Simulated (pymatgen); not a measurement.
# CaTiO₃ seen with X-rays and with neutrons

CaTiO₃ (space group I4/mcm, No. 140), with a = 5.498 Å and c = 7.783 Å. The two patterns below are simulations from the same structure, for X-rays of 0.4468 Å and neutrons of 1.225 Å (without magnetic scattering). The axis Q = 4π sin θ/λ doesn’t depend on the wavelength, so lines of the same planes stand at the same place.

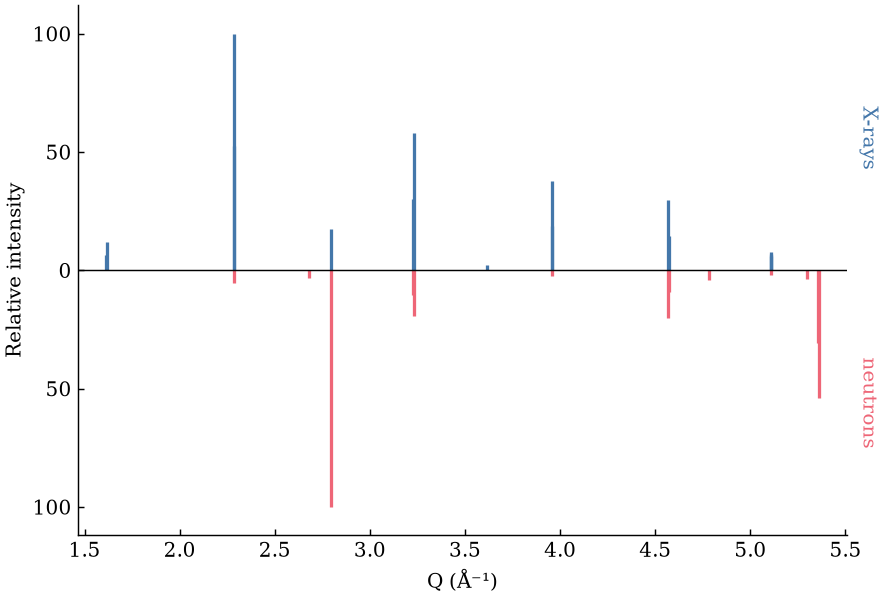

In the range that both cover, (112) (d = 2.750 Å) is the strongest line with X-rays and (202) (d = 2.245 Å) with neutrons. (202) goes from 18 % with X-rays to 100 % with neutrons. (112) goes from 100 % with X-rays to 5 % with neutrons. X-rays scatter from electrons, so Ti with 22 of them outweighs O with 8, and the atoms' scattering falls off towards high Q. Neutrons scatter from nuclei, without such a fall-off, and with scattering lengths that have nothing to do with the number of electrons: −3.4 fm for Ti, 4.7 fm for Ca and 5.8 fm for O. The negative sign of Ti means a phase opposite to that of the other nuclei. The X-ray pattern was computed with B factors of 1.0 to 1.4 Å², the neutron pattern with the atoms at rest. Both patterns are scaled to their strongest line in the range shown; lines under about 2 % are missing.

Wall times of the underlying runs (pymatgen, CaTiO3), all on 1 thread of AMD EPYC 7R43 (Zen 3), shared host:

| run | wall time |
| --- | --- |
| X-ray powder pattern | 3.2 s |
| neutron powder pattern | 2.8 s |
